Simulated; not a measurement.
## Charge state −2 of Si_C in SiC (F-43m)

One charge state (−2) of a antisite in SiC (F-43m), run in a cell of 54 host atoms with 1 C taken out and 1 Si put in.

Program: an electronic-structure code. Level of theory: plane-wave PAW DFT, r2SCAN; relaxation and single points of a defect supercell at fixed charge in a uniform background. Results are calculated unless marked as measured.

## Step 1: Set-up

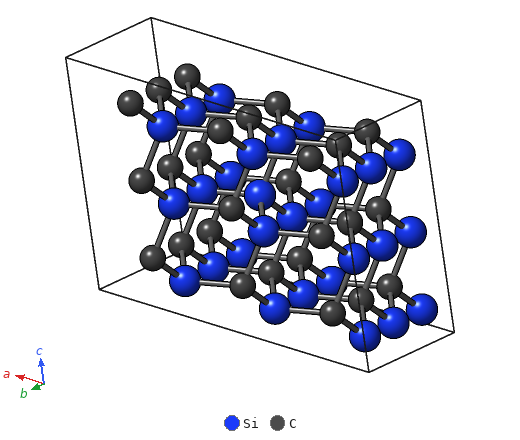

The starting structure, seen from a free direction (silicon blue, carbon dark grey).

The cell holds 54 atoms: 28 Si and 26 C. Cell: a = 9.242 Å, b = 9.242 Å, c = 9.242 Å, α = 60.0°, β = 60.0°, γ = 60.0°. It derives from SiC (space group F-43m). Nearest the centre at fractional (0.417, 0.417, 0.417): Si28 at 0.00 Å, Si29 at 1.89 Å, Si33 at 1.89 Å, Si45 at 1.89 Å, Si27 at 1.89 Å, C46 at 3.08 Å, C34 at 3.08 Å, C16 at 3.08 Å. The cell carries charge −2.

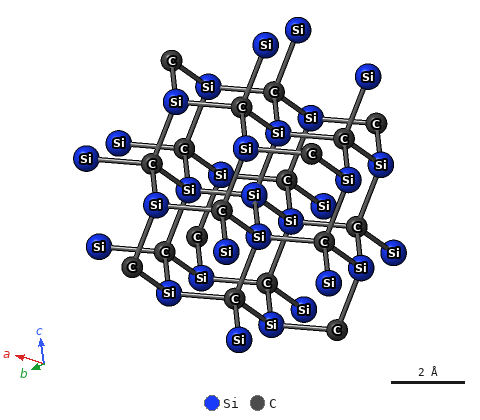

The atoms within 5 Å of the centre.

Screening for the image-charge correction: ε∞ = 7.06, ε0 = 10.43, computed on the host (DFPT, PBEsol, on the r2SCAN cell), and a cell off the functional's own equilibrium shifts the ionic part.

The cell's shortest repeat is 9.2 Å.

## Step 2: Relaxation, r2SCAN

Each atom starts 0.05 Å or so off its site in a random direction: a symmetric start keeps its symmetry, and would miss off-centre moves and Jahn–Teller distortions. Forces are taken on a 2×2×2 shifted mesh. The cell holds 2 electrons more than the neutral one, with a uniform background that keeps it neutral on the whole.

File qm2.relax/input.yaml:

```yaml
crystal:
  lattice:
    - [0.0, 6.53488873, 6.53488873]
    - [6.53488873, 0.0, 6.53488873]
    - [6.53488873, 6.53488873, 0.0]
  atoms:
    - { symbol: Si, position: [0.0, 0.0, 0.0] }
    - { symbol: C, position: [0.08333333, 0.08333333, 0.08333333] }
    - { symbol: Si, position: [0.0, 0.0, 0.33333333] }
    - { symbol: C, position: [0.08333333, 0.08333333, 0.41666667] }
    - { symbol: Si, position: [0.0, 0.0, 0.66666667] }
    - { symbol: C, position: [0.08333333, 0.08333333, 0.75] }
    - { symbol: Si, position: [0.0, 0.33333333, 0.0] }
    - { symbol: C, position: [0.08333333, 0.41666667, 0.08333333] }
    - { symbol: Si, position: [0.0, 0.33333333, 0.33333333] }
    - { symbol: C, position: [0.08333333, 0.41666667, 0.41666667] }
    - { symbol: Si, position: [0.0, 0.33333333, 0.66666667] }
    - { symbol: C, position: [0.08333333, 0.41666667, 0.75] }
    - { symbol: Si, position: [0.0, 0.66666667, 0.0] }
    - { symbol: C, position: [0.08333333, 0.75, 0.08333333] }
    - { symbol: Si, position: [0.0, 0.66666667, 0.33333333] }
    - { symbol: C, position: [0.08333333, 0.75, 0.41666667] }
    - { symbol: Si, position: [0.0, 0.66666667, 0.66666667] }
    - { symbol: C, position: [0.08333333, 0.75, 0.75] }
    - { symbol: Si, position: [0.33333333, 0.0, 0.0] }
    - { symbol: C, position: [0.41666667, 0.08333333, 0.08333333] }
    - { symbol: Si, position: [0.33333333, 0.0, 0.33333333] }
    - { symbol: C, position: [0.41666667, 0.08333333, 0.41666667] }
    - { symbol: Si, position: [0.33333333, 0.0, 0.66666667] }
    - { symbol: C, position: [0.41666667, 0.08333333, 0.75] }
    - { symbol: Si, position: [0.33333333, 0.33333333, 0.0] }
    - { symbol: C, position: [0.41666667, 0.41666667, 0.08333333] }
    - { symbol: Si, position: [0.33333333, 0.33333333, 0.33333333] }
    - { symbol: Si, position: [0.41666667, 0.41666667, 0.41666667] }
    - { symbol: Si, position: [0.33333333, 0.33333333, 0.66666667] }
    - { symbol: C, position: [0.41666667, 0.41666667, 0.75] }
    - { symbol: Si, position: [0.33333333, 0.66666667, 0.0] }
    - { symbol: C, position: [0.41666667, 0.75, 0.08333333] }
    - { symbol: Si, position: [0.33333333, 0.66666667, 0.33333333] }
    - { symbol: C, position: [0.41666667, 0.75, 0.41666667] }
    - { symbol: Si, position: [0.33333333, 0.66666667, 0.66666667] }
    - { symbol: C, position: [0.41666667, 0.75, 0.75] }
    - { symbol: Si, position: [0.66666667, 0.0, 0.0] }
    - { symbol: C, position: [0.75, 0.08333333, 0.08333333] }
    - { symbol: Si, position: [0.66666667, 0.0, 0.33333333] }
    - { symbol: C, position: [0.75, 0.08333333, 0.41666667] }
    - { symbol: Si, position: [0.66666667, 0.0, 0.66666667] }
    - { symbol: C, position: [0.75, 0.08333333, 0.75] }
    - { symbol: Si, position: [0.66666667, 0.33333333, 0.0] }
    - { symbol: C, position: [0.75, 0.41666667, 0.08333333] }
    - { symbol: Si, position: [0.66666667, 0.33333333, 0.33333333] }
    - { symbol: C, position: [0.75, 0.41666667, 0.41666667] }
    - { symbol: Si, position: [0.66666667, 0.33333333, 0.66666667] }
    - { symbol: C, position: [0.75, 0.41666667, 0.75] }
    - { symbol: Si, position: [0.66666667, 0.66666667, 0.0] }
    - { symbol: C, position: [0.75, 0.75, 0.08333333] }
    - { symbol: Si, position: [0.66666667, 0.66666667, 0.33333333] }
    - { symbol: C, position: [0.75, 0.75, 0.41666667] }
    - { symbol: Si, position: [0.66666667, 0.66666667, 0.66666667] }
    - { symbol: C, position: [0.75, 0.75, 0.75] }
  host:
    repeats: [3, 3, 3]
    atoms:
      - { symbol: Si, position: [0.0, 0.0, 0.0] }
      - { symbol: C, position: [0.25, 0.25, 0.25] }
total_charge: -2
basis:
  ecutwfc: 500
  xc_grid: 2
hamiltonian:
  xc: r2scan
  pseudopotentials: { kind: paw, paw: { folder: soft_1 } }
kpoints:
  mp_grid: { grid: [2, 2, 2], shift: [0.5, 0.5, 0.5] }
scf:
  occupations: { method: fixed }
  max_iter: 100
output:
  forces: true
  charged_corrections:
    epsilon: 7.06
    static_epsilon: 10.43
    defect_position: [0.416667, 0.416667, 0.416667]
relax:
  f_tol: 0.02
  max_steps: 80
  random_displacement: { amplitude: 0.05, seed: 5663 }
checkpoint:
  write: "../qm2.relax.run"
  compress: false
  write_wavefunctions: true
  write_every: 100000
```

Started as:

```console
dft run input.yaml --threads 4 --pin off --max-ram 7536MiB --backend cpu --events-out ev --progress --plain --runs-dir out
```

Numbers of over 12 decimals in the logs are rounded to 6 here.

Log:

```text
[... repeated set-up lines and file paths are left out, and long positions are rounded to six places ...]
Engine: dft, aarch64-unknown-linux-gnu
Pseudopotentials: kind: paw
Pseudopotential: Si, paw, valence charge 4, recommended cutoff 500 eV (meta_gga), soft_1/Si.paw
Pseudopotential: C, paw, valence charge 4, recommended cutoff 500 eV (meta_gga), soft_1/C.paw
Functional definition: r2SCAN
  parameter k0 = 0.174
  parameter k1 = 0.065
  parameter a1 = 4.9479
  exchange = r2scan_x(k0 = k0, k1 = k1, a1 = a1)
  correlation = r2scan_c
Crystal: 54 atoms, lattice volume = 558.142 Å³
Basis set: ecut = 500 eV, 14163 PW (Γ), exchange–correlation on 144×144×144 points (8 copies of the dense FFT grid, shifted against one another)
Bands: 163, of which v1, the nominal top of the filled ones, is band 109 counted from 1 (108 counted from 0)
Symmetry: 1 space group operations
k-points: 4 of 8 (time reversal used)
Non-local potential: Si, projectors of the file, l = 0: 2, l = 1: 2, l = 2: 1
Non-local potential: C, projectors of the file, l = 0: 2, l = 1: 2, l = 2: 1
PAW form: soft (Blöchl's): semilocal exchange-correlation on the pseudo side does not see the compensation charge
PAW frozen core: Si, regenerated for the run's functional (the file was generated under x = pbe(κ = 0.804, μ = 0.219515), c = pbe(β = 0.066725))
PAW frozen core: C, regenerated for the run's functional (the file was generated under x = pbe(κ = 0.804, μ = 0.219515), c = pbe(β = 0.066725))
PAW one-centre angular grid: Si, 302 points (default); XC on 160 Gauss nodes
PAW one-centre angular grid: C, 302 points (default); XC on 219 of its mesh's 2255 points in the sphere
Initial density: superposition of atomic densities (chi_scale 0.1, normalization cell, long waves kept (reshape's long-wave potential 0.16 eV rms))
Initial wavefunctions: pseudopotential atomic-orbital guess
Functional: x = r2scan, c = r2scan; τ floored in thin density (d = 2e-4 eV/Å³)
SCF iter   1: F=—  HF=-24445.154908 eV  |F-HF|=—  |Δ(HF+E_count)|=         —  Δρ=1.26e-1  dr2=1.11e2  dr2_τ=1.30e1  ethr=3.10e-3  ⟨swp⟩=6.0  Hψ=2322  notcnv=0  defer=207
preconditioner: auto → Resta (q_TF=auto, 2.333 Å⁻¹)  ε∞=4.0  [insulator: Δε(μ)=0.129 eV  Ē_g=13.451 eV  n_scr=112 (ndim 8)  ℏωp=23.2 eV  f_vac=0.000  ε∞_Penn≈4.0]
SCF iter   2: F=—  HF=-24418.823761 eV  |F-HF|=—  |Δ(HF+E_count)|=    2.63e1  Δρ=4.89e-2  dr2=1.28e1  dr2_τ=1.13e0  ethr=3.10e-3  ⟨swp⟩=3.8  Hψ=1464  notcnv=0  defer=206
SCF iter   3: F=—  HF=-24419.119989 eV  |F-HF|=—  |Δ(HF+E_count)|=   2.96e-1  Δρ=1.74e-2  dr2=1.13e0  dr2_τ=4.28e-2  ethr=3.10e-3  ⟨swp⟩=3.0  Hψ=1001  notcnv=0  defer=208
SCF iter   4: F=—  HF=-24419.329105 eV  |F-HF|=—  |Δ(HF+E_count)|=   2.09e-1  Δρ=1.74e-3  dr2=1.27e-2  dr2_τ=1.63e-3  ethr=5.18e-4  ⟨swp⟩=3.0  Hψ=957  notcnv=0  defer=208
SCF iter   5: F=—  HF=-24419.331674 eV  |F-HF|=—  |Δ(HF+E_count)|=   2.57e-3  Δρ=4.21e-4  dr2=1.06e-3  dr2_τ=6.82e-5  ethr=5.82e-6  ⟨swp⟩=3.0  Hψ=802  notcnv=0  defer=208
SCF iter   6: F=—  HF=-24419.331703 eV  |F-HF|=—  |Δ(HF+E_count)|=   2.92e-5  Δρ=9.35e-5  dr2=6.24e-5  dr2_τ=4.13e-6  ethr=4.88e-7  ⟨swp⟩=2.2  Hψ=952  notcnv=0  defer=208
SCF iter   7: F=-24419.331713 eV  HF=-24419.331713 eV  |F-HF|=6.70e-7  |Δ(HF+E_count)|=   1.02e-5  Δρ=2.66e-5  dr2=3.94e-6  dr2_τ=3.33e-7  ethr=4.59e-9  ⟨swp⟩=5.0  Hψ=2284  notcnv=0
SCF 1 converged in 7 iterations: F = -24419.331713 eV  dr2 = 3.94e-6
  greatest PAW one-centre occupation: 0.773 electrons in one spin orbital (limit 2), on the Si atom at site 27 (counted from 0), in its partial waves of l = 0
relax step   1: F+E_penalty+E_count = -24419.33171257 eV  Δ(F+E_penalty+E_count) = +0.000e0 eV  max|allowed force component| = 7.086e0 eV/Å  Δτ_max = 0.0000 Å  (7 SCF iters, dr2 threshold 1.00e-5 eV, accepted)
[... the SCF cycles and remarks between the steps are left out from here to the last step ...]
relax step   2: F+E_penalty+E_count = -24424.31266857 eV  Δ(F+E_penalty+E_count) = -4.981e0 eV  max|allowed force component| = 1.445e0 eV/Å  Δτ_max = 0.1967 Å  (5 SCF iters, dr2 threshold 1.00e-4 eV, accepted)
relax step   3: F+E_penalty+E_count = -24424.98002509 eV  Δ(F+E_penalty+E_count) = -6.674e-1 eV  max|allowed force component| = 2.230e-1 eV/Å  Δτ_max = 0.0859 Å  (5 SCF iters, dr2 threshold 1.00e-4 eV, accepted)
relax step   4: F+E_penalty+E_count = -24424.97347254 eV  Δ(F+E_penalty+E_count) = +6.553e-3 eV  max|allowed force component| = 2.841e-1 eV/Å  Δτ_max = 0.0307 Å  (5 SCF iters, dr2 threshold 3.11e-6 eV, rejected (line search))
relax step   5: F+E_penalty+E_count = -24424.99320016 eV  Δ(F+E_penalty+E_count) = -1.318e-2 eV  max|allowed force component| = 4.427e-2 eV/Å  Δτ_max = 0.0150 Å  (6 SCF iters, accepted)
relax step   6: F+E_penalty+E_count = -24424.99236109 eV  Δ(F+E_penalty+E_count) = +8.391e-4 eV  max|allowed force component| = 7.354e-2 eV/Å  Δτ_max = 0.0149 Å  (6 SCF iters, rejected (line search))
SCF iter   1: F=—  HF=-24424.994398 eV  |F-HF|=—  |Δ(HF+E_count)|=         —  Δρ=3.54e-4  dr2=5.82e-4  dr2_τ=4.06e-4  ethr=2.90e-6  ⟨swp⟩=5.2  Hψ=1321  notcnv=0  defer=208
SCF iter   2: F=—  HF=-24424.994426 eV  |F-HF|=—  |Δ(HF+E_count)|=   2.75e-5  Δρ=1.99e-4  dr2=1.69e-4  dr2_τ=1.40e-6  ethr=2.67e-7  ⟨swp⟩=2.0  Hψ=921  notcnv=0  defer=208
SCF iter   3: F=—  HF=-24424.994424 eV  |F-HF|=—  |Δ(HF+E_count)|=   2.18e-6  Δρ=3.27e-5  dr2=6.81e-6  dr2_τ=4.53e-7  ethr=7.75e-8  ⟨swp⟩=2.0  Hψ=826  notcnv=0  defer=194
SCF iter   4: F=—  HF=-24424.994210 eV  |F-HF|=—  |Δ(HF+E_count)|=   2.14e-4  Δρ=1.15e-5  dr2=6.72e-7  dr2_τ=1.84e-8  ethr=3.12e-9  ⟨swp⟩=2.0  Hψ=780  notcnv=0  defer=193
SCF iter   5: F=-24424.994210 eV  HF=-24424.994210 eV  |F-HF|=5.68e-9  |Δ(HF+E_count)|=   3.39e-7  Δρ=2.59e-6  dr2=5.02e-8  dr2_τ=3.72e-9  ethr=4.59e-11  ⟨swp⟩=5.0  Hψ=2308  notcnv=0
SCF 7 converged in 5 iterations: F = -24424.994210 eV  dr2 = 5.02e-8
relax step   7: F+E_penalty+E_count = -24424.99420994 eV  Δ(F+E_penalty+E_count) = -1.010e-3 eV  max|allowed force component| = 6.184e-3 eV/Å  Δτ_max = 0.0072 Å  (5 SCF iters, accepted)
NSCF: frozen V_eff on 4 k-points
the band table was solved once a step of the walk had ended and its energy, with any forces and stress, was formed, with the checks that follow a solve (3866 applications of the Hamiltonian). They found nothing against the state; [...]
iter 1 solved again at ethr=2.30e-11 eV; its pass at ethr=3.10e-3 eV (dr2=5.02e-8 eV) is discarded
SCF iter   1: F=—  HF=-24424.994210 eV  |F-HF|=—  |Δ(HF+E_count)|=         —  Δρ=2.59e-6  dr2=5.02e-8  dr2_τ=3.72e-9  ethr=2.30e-11  ⟨swp⟩=1.0  Hψ=1820  notcnv=0
SCF iter   2: F=-24424.994210 eV  HF=-24424.994210 eV  |F-HF|=7.01e-9  |Δ(HF+E_count)|=   5.24e-9  Δρ=1.41e-6  dr2=1.15e-8  dr2_τ=2.90e-10  ethr=2.30e-11  ⟨swp⟩=4.0  Hψ=1561  notcnv=0
SCF 8 converged in 2 iterations: F = -24424.994210 eV  dr2 = 1.15e-8
NSCF: frozen V_eff on 4 k-points
the band table was solved once a step of the walk had ended and its energy, with any forces and stress, was formed, with the checks that follow a solve (2477 applications of the Hamiltonian). They found nothing against the state; [...]
SCF converged after 2 iterations
Free energy (F): -24424.994210 eV
Harris-Foulkes:  -24424.994210 eV  (|F-HF|=7.01e-9)
Internal energy: -24424.994210 eV  (E = F + TS)
E sigma→0 (E₀):  -24424.994210 eV
Fermi energy:    12.083623 eV
--- Per-component energies (eV) ---
  E_band       = 737.209720
  E_kinetic    = 3626.081830
  E_local      = -2509.628777  (includes V_loc(G=0)·N_el)
  E_nonlocal   = 1204.435837
  E_hartree    = 865.340130
  E_xc         = -2776.302398
  E_vxc        = -3212.502334  (∫ρ·V_xc dr)
  E_paw        = -17158.994297  (= ΣΔE_a)
  E_vpaw       = -251.109837  (= ΣTr[D̂ρ^β])
  E_aug_tail   = 0.000407  (compensation charges beyond the density's cutoff)
  E_vtau       = 149.252377  (kinetic-family band-sum trace: ∫τ·v_τ [+ j·A + Jᵃ·Aᵃ] dr)
  E_ewald      = -7673.142694
  E_core_change = -2.784248  (= ΣΔE_core)
  E_smearing   = -0.000000  (= −TS)
  E_closure    = -0.000000  (closes the sum)
  E_deformation_potential = -36.618831  (in the stress; not in F)
  Σ components = -24424.994210   (vs F -24424.994210, Δ=0.00e0)
--- Forces (eV/Å), atoms counted from 1 ---
  atom   1  Si    -0.00152109    -0.00158542    -0.00237855
  atom   2  C      0.00042639     0.00025032     0.00031774
  [... 9 atoms left out ...]
  atom  12  C      0.00068998    -0.00000052     0.00253221
  [... 3 atoms left out ...]
  atom  16  C      0.00156062    -0.00037669     0.00032955
  [... 10 atoms left out ...]
  atom  27  Si     0.00094011     0.00466141     0.00473416
  atom  28  Si    -0.00610925    -0.00617235    -0.00425920
  atom  29  Si    -0.00407174    -0.00457515     0.00119369
  atom  30  C     -0.00060058    -0.00015525    -0.00073432
  [... 2 atoms left out ...]
  atom  33  Si    -0.00039090     0.00069033    -0.00058276
  atom  34  C     -0.00040565    -0.00068534     0.00082972
  [... 10 atoms left out ...]
  atom  45  Si     0.00009291     0.00382157    -0.00143006
  atom  46  C     -0.00032381    -0.00043081    -0.00011105
  [... 8 atoms left out ...]
  max |Σ_I F_I| component: 2.13e-3 eV/Å
--- Charged-cell corrections in eV (Makov–Payne, q = -2.000 e, ε = 10.430) ---
  F (periodic)     = -24424.994210  (uncorrected; the corrections below are reported, never added to it)
  E_corr1          = +0.968625  (monopole, q²α_M/2εL)
  F Makov-Payne    = -24424.025585  (F + E_corr1; no measured alignment; for a localised charge, not one spread in a band: unchecked)
  no potential alignment in this run, which stands beside a crystal: run the host's input off dft write-host-input, and read the two finished runs by dft place-levels (neither reads a slab, a wire or a sheet, whose cell leaves a vacuum)
--- Band table (eV) ---
  k-point 0: bands = ["-6.6601", "-5.5760", "-4.9289", "-4.9288", [... 155 left out ...] "18.2619", "18.3406", "18.3893", "18.3894"]
  k-point 1: bands = ["-6.2986", "-5.9271", "-5.5549", "-5.2566", [... 155 left out ...] "18.1428", "18.2126", "18.2723", "18.3220"]
  [... further k-points left out ...]
--- Relaxed structure (7 steps of the walk, 5 accepted, 0 SCFs on fresh bases) ---
  F+E_penalty+E_count = -24424.99420994 eV   max|allowed force component| = 6.184e-3 eV/Å
  atoms:
    - { symbol: Si, position: [-0.000791, -3.537126412736112e-5, 0.000443] }
    - { symbol: C, position: [0.082691, 0.083449, 0.083932] }
    [... 9 atoms left out ...]
    - { symbol: C, position: [0.076983, 0.417321, 0.755697] }
    [... 3 atoms left out ...]
    - { symbol: C, position: [0.076993, 0.755211, 0.417799] }
    [... 10 atoms left out ...]
    - { symbol: Si, position: [0.321171, 0.321961, 0.322459] }
    - { symbol: Si, position: [0.415516, 0.416295, 0.416865] }
    - { symbol: Si, position: [0.322090, 0.322829, 0.699408] }
    - { symbol: C, position: [0.416421, 0.417177, 0.756021] }
    [... 2 atoms left out ...]
    - { symbol: Si, position: [0.322103, 0.698833, 0.323334] }
    - { symbol: C, position: [0.416408, 0.755523, 0.417654] }
    [... 10 atoms left out ...]
    - { symbol: Si, position: [0.698050, 0.322883, 0.323317] }
    - { symbol: C, position: [0.754771, 0.417160, 0.417644] }
    [... 8 atoms left out ...]
```

Run time: 2.8 min. Hardware: 4 threads of Arm Neoverse V1, shared host; peak memory 2.7 GiB; 11 min of CPU time.

Relaxation path:

| step | energy less that of the first step (eV) | largest force component (eV/Å) |
| --- | --- | --- |
| 1 | 0.0000 | 7.0862 |
| 2 | -4.9810 | 1.4454 |
| 3 | -5.6483 | 0.2230 |
| 4 | -5.6418 | 0.2841 |
| 5 | -5.6615 | 0.0443 |
| 6 | -5.6606 | 0.0735 |
| 7 | -5.6625 | 0.0062 |

Relaxation steps 4, 6 were tried and not accepted.

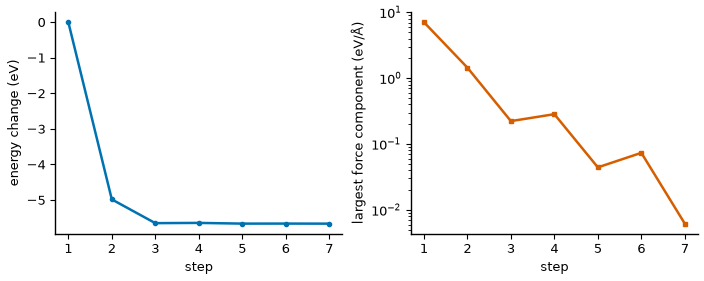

Energy and largest force along the relaxation.

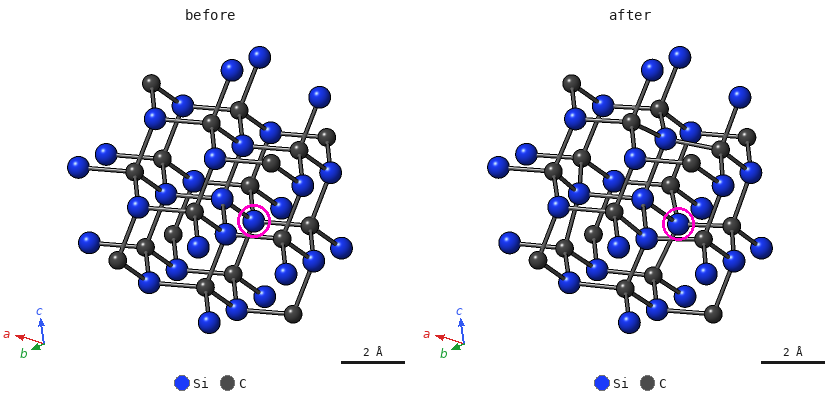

Before and after: the atoms that start within 5 Å of the centre. Si27, which moves most, is ringed if it is among them.

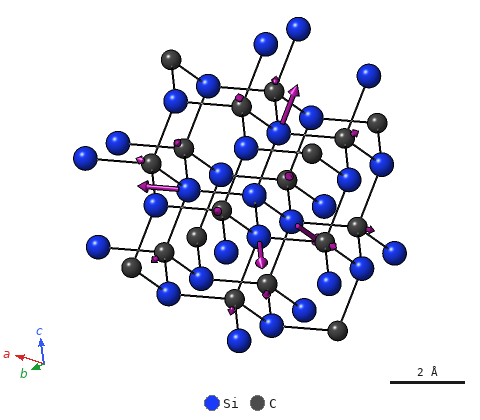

Displacements in the relaxation from the typed sites near the centre, exaggerated, the mean shift taken out; the longest in the cell stands for 0.26 Å.

The atoms that moved most (Å, from the sites as typed, ahead of the random displacement, the mean shift of all atoms taken out):

| atom | dx | dy | dz | length |
| --- | --- | --- | --- | --- |
| Si27 | -0.150 | -0.151 | -0.151 | 0.261 |
| Si29 | 0.140 | 0.140 | -0.139 | 0.242 |
| Si33 | 0.140 | -0.139 | 0.140 | 0.242 |
| Si45 | -0.139 | 0.140 | 0.140 | 0.241 |
| C10 | 0.012 | -0.037 | -0.037 | 0.054 |
| C22 | -0.037 | 0.012 | -0.037 | 0.054 |
| C26 | -0.037 | -0.037 | 0.012 | 0.053 |
| C30 | 0.038 | 0.038 | 0.005 | 0.053 |

The largest force component ends at 0.0062 eV/Å, within the tolerance of 0.02 eV/Å. The energy fell by 5.66 eV, counted from the randomly displaced start.

Neighbours of Si28 at the end:

| atom | distance (Å) |
| --- | --- |
| Si45 | 2.132 |
| Si33 | 2.132 |
| Si29 | 2.132 |
| Si27 | 2.136 |
| C10 | 3.124 |
| C22 | 3.124 |
| C26 | 3.124 |
| C12 | 3.130 |
| C24 | 3.130 |
| C16 | 3.130 |
| C40 | 3.131 |
| C32 | 3.131 |
| C44 | 3.131 |
| C30 | 3.143 |
| C34 | 3.143 |
| C46 | 3.143 |

(Part 1 of 2 ends here.)

[Logs are printed without paths, hosts, clocks, repeated set-up lines and the standing remarks that a program may print on its own settings, such as how far it seeks lower states.]

[Hosts, paths, dates, database ids (printed as entryN), source tags and the programs' standing remarks are cut or masked in the printed files.]

[A defect's name tells the site on which it was built; relaxed atoms can leave that site.]

[For some hosts the program warned that the k-mesh of the response run may be too coarse for force constants and the static dielectric constant; such warnings are not shown here.]
